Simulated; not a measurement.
# GaN (P6_3mc):Ga_N, thermodynamic levels from a 72-atom cell, part 2 of 3

Aim: at which Fermi levels does Ga_N in GaN (P6_3mc) change its charge? The model is a cell of 72 host atoms with 1 N taken out and 1 Ga put in.

Place-levels on r2SCAN runs: charge-transition levels and formation energies with image-charge correction and potential alignment at the atomic sites; PAW set soft_1.

So far: Starting point; The runs of each charge state.

### 3. Placing the levels, r2SCAN

A charged cell interacts with its images and the background, and its potential has another zero than the host's. place-levels removes the first by a point-charge model, screened by the static dielectric constant since the ions have relaxed around the charge, and the second by comparing potentials at atoms far from the defect.

The host is a run of the defect-free crystal in the same cutoffs, grids and k-points, so that basis and sampling errors cancel in part in the differences. The host is run in a cell of 4 atoms on a matching mesh. Its band edges are searched through the zone by a band path, so the gap is smaller than, or equal to, that on the mesh. Chemical potentials are energies per atom of N (N2 molecule) and Ga (alpha-Ga (Cmce)), run with the same functional and cutoff.

levels.point.yaml reads:

```yaml
host:
  run: host.point.run
states: [qm2.point.run, qm1_M1.point.run, q0.point.run, qp1_M1.point.run, qp2.point.run, q0_M2.point.run, qp2_M2.point.run]
geometry_from:
  qm2.point.run: qm2.relax.run
  qm1_M1.point.run: qm1_M1.relax.run
  q0.point.run: q0.relax.run
  qp1_M1.point.run: qp1_M1.relax.run
  qp2.point.run: qp2.relax.run
  q0_M2.point.run: q0_M2.relax.run
  qp2_M2.point.run: qp2_M2.relax.run
  host.point.run: host.relax.run
chemical_potentials:
  "N":
    energy: -384.814403
    dataset: "<sha256 of the dataset>"
  Ga:
    energy: -3790.270342
    dataset: <sha256 of the dataset>
epsilon: [5.83, 5.83, 6.02]
static_epsilon: [10.1, 10.1, 11.19]
vertical:
  - { from: qm2.point.run, to: qm2.point_neutral.run }
  - { from: qm1_M1.point.run, to: qm1_M1.point_neutral.run }
  - { from: qp1_M1.point.run, to: qp1_M1.point_neutral.run }
  - { from: qp2.point.run, to: qp2.point_neutral.run }
  - { from: qp2_M2.point.run, to: qp2_M2.point_neutral.run }
```

Launch:

```console
dft place-levels levels.point.yaml -- --threads 4 --pin off --max-ram 15073MiB
```

What it wrote:

```text
[... repeated set-up lines and file paths are left out, and long positions are rounded to six places ...]
(+2/+1) 0.849 eV above the valence edge, 1.502 eV under the conduction edge
(+1/0) 1.375 eV above the valence edge, 0.977 eV under the conduction edge
(0/-1) 2.180 eV above the valence edge, 0.171 eV under the conduction edge
(-1/-2) 2.355 eV above the valence edge (+2.788 eV without the band-filling correction), in the conduction band
formation energy of charge +2: +5.237 eV with the Fermi level at the valence edge
formation energy of charge +1: +6.086 eV with the Fermi level at the valence edge
formation energy of charge 0: +7.461 eV with the Fermi level at the valence edge
formation energy of charge -1: +9.642 eV with the Fermi level at the valence edge
formation energy of charge -2: +11.996 eV with the Fermi level at the valence edge
vertical -2 to 0: no energy, since no alignment is typed
  the change from vertical[0].from (qm2.point.run) to vertical[0].to (qm2.point_neutral.run): by its potential at epsilon [5.83, 5.83, 6.02] it stands at 0.544 0.455 0.454, with an rms radius of about 2.0 Å (1.4 1.4 0.2 Å across the planes of the cell's [...]
vertical -1 to 0: no energy, since no alignment is typed
  the change from vertical[1].from (qm1_M1.point.run) to vertical[1].to (qm1_M1.point_neutral.run): by its spins about the atoms it stands at 0.509 0.490 0.466, with an rms radius of about 2.5 Å (1.6 1.6 1.2 Å across the planes of the cell's vectors); [...]
vertical +1 to 0: no energy, since no alignment is typed
  the change from vertical[2].from (qp1_M1.point.run) to vertical[2].to (qp1_M1.point_neutral.run): by its potential at epsilon [5.83, 5.83, 6.02] it stands at 0.543 0.457 0.399, with an rms radius of about 2.1 Å (0.8 0.9 1.7 Å across the planes of the cell's [...]
vertical +2 to 0: no energy, since no alignment is typed
  the change from vertical[3].from (qp2.point.run) to vertical[3].to (qp2.point_neutral.run): by its potential at epsilon [5.83, 5.83, 6.02] it stands at 0.548 0.466 0.423, with an rms radius of about 2.1 Å (1.2 1.0 1.4 Å across the planes of the cell's [...]
vertical +2 to 0: no energy, since no alignment is typed
  the change from vertical[4].from (qp2_M2.point.run) to vertical[4].to (qp2_M2.point_neutral.run): by its potential at epsilon [5.83, 5.83, 6.02] it stands at 0.541 0.460 0.423, with an rms radius of about 2.0 Å (1.0 1.0 1.4 Å across the planes of the cell's [...]
  edges by r2scan, gap 2.352 eV; the host is sampled to repeats of 19.10 Å
  the defect's cells are sampled to repeats of 19.10 Å, like sampling
  charge +2: -153769.2338 eV with its correction of +1.065 eV, at epsilon [10.1, 10.1, 11.19], aligned at sites: +0.1125 eV, mean over 33 atomic sites at or beyond 4.77 Å from the defect at [0.5556, 0.4444, 0.4379], with -0.009661 for the charge's moments and [...]
  charge +1: -153758.9145 eV with its correction of +0.347 eV, at epsilon [10.1, 10.1, 11.19], aligned at sites: +0.1368 eV, mean over 33 atomic sites at or beyond 4.77 Å from the defect at [0.5556, 0.4444, 0.4379], with -0.006710 for the charge's moments and [...]
  charge 0: +0.000 eV for its dipole among its images, +0.015 omitted
  charge -1: -153736.4195 eV with its correction of +0.033 eV, at epsilon [10.1, 10.1, 11.19], aligned at sites: +0.1769 eV, mean over 33 atomic sites at or beyond 4.77 Å from the defect at [0.5556, 0.4444, 0.4379], with -0.005819 for the charge's moments and [...]
  charge -2: -153724.1612 eV with its correction of +0.452 eV, at epsilon [10.1, 10.1, 11.19], aligned at sites: +0.1939 eV, mean over 33 atomic sites at or beyond 4.77 Å from the defect at [0.5556, 0.4444, 0.4379], with +0.000000 for the charge's moments and [...]
  charge +2: states[4] (qp2.point.run) stands 0.265 eV higher, with a moment of 0.00 μB against 2.00
  charge 0: states[2] (q0.point.run) stands 0.278 eV higher, with a moment of 0.00 μB against 2.00
  of states[6] (qp2_M2.point.run): it parts from the run that its charge is read beside by 2 carriers, of which the mean alone is read, by its potential at epsilon [5.83, 5.83, 6.02], taken for that of held ions (one typed too small widens it): that is [...]
  of states[3] (qp1_M1.point.run): the host's ions (past the first shell or, of a walk that freed a part, those that it held) aren't shown at rest: they stand up to 0.135 Å off their sites, 2.86 of a continuum's relaxation, the totals under the two constants [...]
  of states[5] (q0_M2.point.run): its displacements don't fall off away from the defect: farther atoms stand 0.029 Å off the host's places. [...]
  of states[1] (qm1_M1.point.run): it parts from the run at its places by a charge that spreads by about 1.6 Å along one vector (1.4 Å or more is wide), by the spins about the atoms, where the cell does not tell a trapped carrier from a band state. [...]
  of states[0] (qm2.point.run): it parts from the run that its charge is read beside by 2 carriers, of which the mean alone is read, by its potential at epsilon [5.83, 5.83, 6.02], taken for that of held ions (one typed too small widens it): that is narrow, [...]
  of states[4] (qp2.point.run): it parts from the run that its charge is read beside by 2 carriers, of which the mean alone is read, by its potential at epsilon [5.83, 5.83, 6.02], taken for that of held ions (one typed too small widens it): that is narrow, [...]
  of states[2] (q0.point.run): its displacements don't fall off away from the defect: farther atoms stand 0.036 Å off the host's places. [...]
  of vertical[0].from (qm2.point.run): its displacements don't fall off away from the defect: farther atoms stand 0.034 Å off the host's places. [...]
  vertical[0].to (qm2.point_neutral.run): levels filled in part (TS 0.010 eV): its energy is of no whole electron's
  of vertical[0].to (qm2.point_neutral.run): its displacements don't fall off away from the defect: farther atoms stand 0.034 Å off the host's places. [...]
  of vertical[1].from (qm1_M1.point.run): its displacements don't fall off away from the defect: farther atoms stand 0.032 Å off the host's places. [...]
  vertical[1].to (qm1_M1.point_neutral.run): levels filled in part (TS 0.012 eV): its energy is of no whole electron's
  of vertical[1].to (qm1_M1.point_neutral.run): its displacements don't fall off away from the defect: farther atoms stand 0.032 Å off the host's places. [...]
  of vertical[2].from (qp1_M1.point.run): its displacements don't fall off away from the defect: farther atoms stand 0.025 Å off the host's places. [...]
  vertical[2].to (qp1_M1.point_neutral.run): levels filled in part (TS 0.010 eV): its energy is of no whole electron's
  of vertical[2].to (qp1_M1.point_neutral.run): its displacements don't fall off away from the defect: farther atoms stand 0.025 Å off the host's places. [...]
  of vertical[3].from (qp2.point.run): its displacements don't fall off away from the defect: farther atoms stand 0.034 Å off the host's places. [...]
  vertical[3].to (qp2.point_neutral.run): levels filled in part (TS 0.004 eV): its energy is of no whole electron's
  of vertical[3].to (qp2.point_neutral.run): its displacements don't fall off away from the defect: farther atoms stand 0.034 Å off the host's places. [...]
  of vertical[4].from (qp2_M2.point.run): its displacements don't fall off away from the defect: farther atoms stand 0.026 Å off the host's places. [...]
  vertical[4].to (qp2_M2.point_neutral.run): levels filled in part (TS 0.010 eV): its energy is of no whole electron's
  of vertical[4].to (qp2_M2.point_neutral.run): its displacements don't fall off away from the defect: farther atoms stand 0.026 Å off the host's places. [...]
```

It took 0.75 s on 4 threads of Arm Neoverse V2, shared host.

Under r2SCAN the gap is 2.35 eV, (+2/+1) 0.85, (+1/0) 1.37, (0/−1) 2.18, (−1/−2) 2.35 (with band filling) eV.

Levels between the charges placed, in eV above the valence top:

```
        gap (eV)  (+2/+1)  (+1/0)  (0/−1)  (−1/−2)
r2SCAN      2.35     0.85    1.37    2.18     2.35
```

Corrections by state:

```
charge  moment (μB)  image terms and alignment (eV)  band filling (eV)                                  ε used  over the lowest of its charge, as the program ranks them, band filling apart (eV)
    +2          2.0                           1.065                  -  principal values (10.10, 10.10, 11.19)                                                                              0.000
    +1          1.0                           0.347                  -  principal values (10.10, 10.10, 11.19)                                                                              0.000
     0          2.0                           0.000                  -                                       -                                                                              0.000
    −1          1.0                           0.033                  -  principal values (10.10, 10.10, 11.19)                                                                              0.000
    −2          0.0                           0.452             -0.434  principal values (10.10, 10.10, 11.19)                                                                              0.000
    +2          0.0                           1.073                  -  principal values (10.10, 10.10, 11.19)                                                                              0.265
     0          0.0                           0.000                  -                                       -                                                                              0.278
```

The charged structures listed were also run neutral, and place-levels reads from each pair, by the potential or the spins, how wide the charge is by which they differ; that can be the carrier of either run.

```
charge  rms radius (Å)  spread where it is widest against the cell (Å)  wide from (Å)  reading
    +2             2.0                                            1.39           1.80   narrow
    +1             2.1                                            1.72           1.80   narrow
    −1             2.5                                            1.56           1.43     wide
    −2             2.0                                            1.38           1.43   narrow
```

The neutral runs of these pairs need not share the spin of the lowest neutral state, and very wide values only mean spread over the cell.

From the program's caveats on the states, each cut to its opening words:

- charge +2 (2 μB), −2, +2: it parts from the run that its charge is read beside by 2 carriers, of which the mean alone is read, by its potential at epsilon [5.83, 5.83, 6.02], taken for [...]
- charge +2 (2 μB): its alignment with the host at atomic sites is doubtful: the mean over the far sites moves by -0.0761 eV from their farther parts to their nearer, more than [...]
- charge +2 (2 μB): its displacements don't fall off away from the defect: farther atoms stand 0.026 Å off the host's places
- charge +2 (2 μB), +1 (1 μB), 0 (2 μB), −1 (1 μB): flagged: stability check not made
- charge +1 (1 μB): the host's ions (past the first shell or, of a walk that freed a part, those that it held) aren't shown at rest: they stand up to 0.135 Å off their sites, 2.86 [...]
- charge +1 (1 μB): its displacements don't fall off away from the defect: farther atoms stand 0.025 Å off the host's places
- charge 0 (2 μB): its displacements don't fall off away from the defect: farther atoms stand 0.029 Å off the host's places
- charge −1 (1 μB): it parts from the run at its places by a charge that spreads by about 1.6 Å along one vector (1.4 Å or more is wide), by the spins about the atoms, where the [...]
- charge −1 (1 μB): its displacements don't fall off away from the defect: farther atoms stand 0.032 Å off the host's places
- charge −2: a band-filling correction moves a carrier to the host's band edge, which changes its energy by -0.434 eV
- charge −2: its alignment with the host at atomic sites is doubtful: the mean over the far sites moves by +0.0886 eV from their farther parts to their nearer, more than [...]
- charge −2, +2: its displacements don't fall off away from the defect: farther atoms stand 0.034 Å off the host's places
- charge +2: its alignment with the host at atomic sites is doubtful: the mean over the far sites moves by -0.0662 eV from their farther parts to their nearer, more than [...]
- charge +2: the host's ions (past the first shell or, of a walk that freed a part, those that it held) aren't shown at rest: they stand up to 0.223 Å off their sites, 1.16 [...]

The host's formation energy from the elements is -0.653 eV per atom; it sets how far the chemical potentials can move.

Limit set by the element alone; other compounds of these elements are not counted. Chemical potentials from the elements' reference states: Ga 0.00 eV, N -1.31 eV. Formation energies (Ga-rich), with the Fermi level at the valence top and at the conduction bottom (gap 2.35 eV):

```
charge  at valence top (eV)  at conduction bottom (eV)  correction included (eV)
    +2                 3.93                       8.63                      1.06
    +1                 4.78                       7.13                      0.35
     0                 6.15                       6.15                      0.00
    −1                 8.34                       5.98                      0.03
    −2                10.69                       5.99                      0.02
```

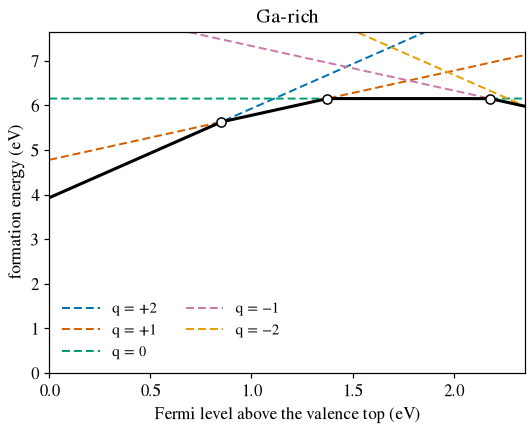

Formation energy against Fermi level; the thick line follows the lowest charge state and circles mark the transition levels.

Limit set by the element alone; other compounds of these elements are not counted. Chemical potentials from the elements' reference states: N 0.00 eV, Ga -1.31 eV. Formation energy by charge state (N-rich; gap 2.35 eV):

```
charge  at valence top (eV)  at conduction bottom (eV)  correction included (eV)
    +2                 6.54                      11.25                      1.06
    +1                 7.39                       9.74                      0.35
     0                 8.77                       8.77                      0.00
    −1                10.95                       8.60                      0.03
    −2                13.30                       8.60                      0.02
```

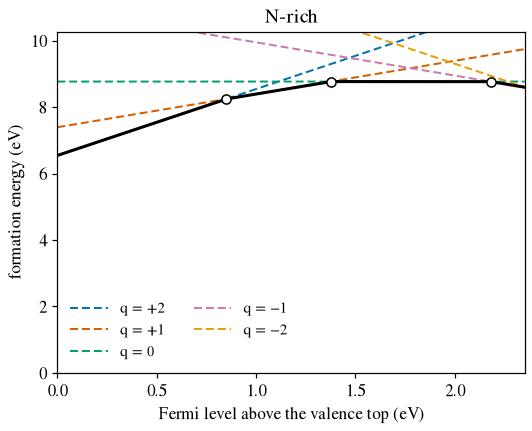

Formation energy against Fermi level; the thick line follows the lowest charge state and circles mark the transition levels.

[end of part 2 of 3]

[Logs are printed without paths, hosts, clocks, repeated set-up lines and the standing remarks that a program may print on its own settings, such as how far it seeks lower states.]

[Hosts, paths, dates, database ids (printed as entryN), source tags and the programs' standing remarks are cut or masked in the printed files.]

[Where a table of states has a column of steps, it counts the stored structures, which are thinned; the runs took as many ionic steps or more.]

[A defect's name tells the site on which it was built; relaxed atoms can leave that site.]

[For some hosts the program warned that the k-mesh of the response run may be too coarse for force constants and the static dielectric constant; such warnings are not shown here.]
